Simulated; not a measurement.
# MoS₂ and WS₂ side by side

MoS₂ and WS₂ in one structure type (P6₃/mmc), both calculated with the PBEsol functional. They differ in one element alone, Mo and W, which stand in one column of the periodic table. Each panel has its zero at its own valence-band top.

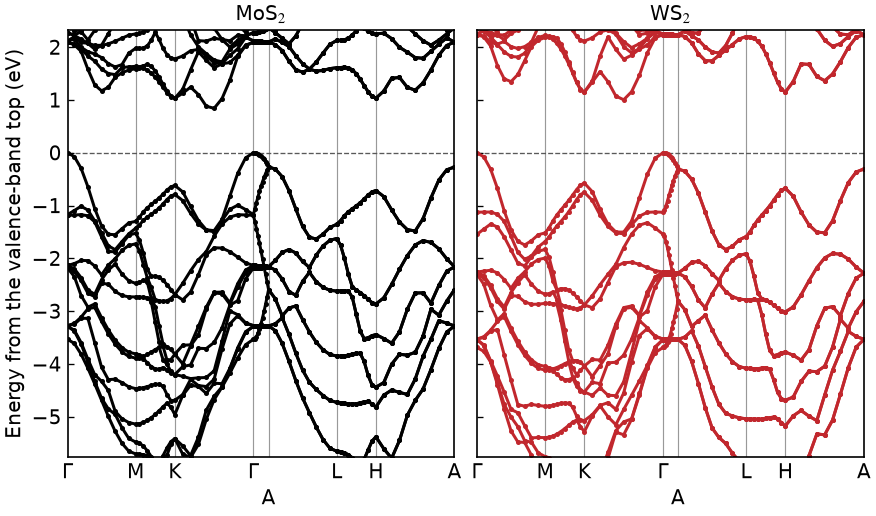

| compound | a (Å) | gap on the path (eV) | kind | valence top | conduction bottom |
| --- | --- | --- | --- | --- | --- |
| MoS₂ | 3.17 | 0.84 | indirect | Γ | between K and Γ (about 50 % of the way from K) |
| WS₂ | 3.18 | 1.00 | indirect | Γ | between Γ and K (about 50 % of the way from Γ) |

From MoS₂ to WS₂ the gap rises, from 0.84 to 1.00 eV. Both gaps are indirect on this path. Spin–orbit coupling is left out, which matters most for the heaviest of them.

Measured cost of the runs behind these results (SCF, bands and DOS, PBEsol, 6 atoms, k-mesh 12×12×2, cutoff 420 eV, dense mesh 18×18×4), on shared hosts:

| formula | hardware | wall time |
| --- | --- | --- |
| MoS2 | 4 threads of Intel Xeon Platinum 8488C (Sapphire Rapids) | 5.6 s |
| WS2 | 2 threads of Arm Neoverse V2 | 18 s |
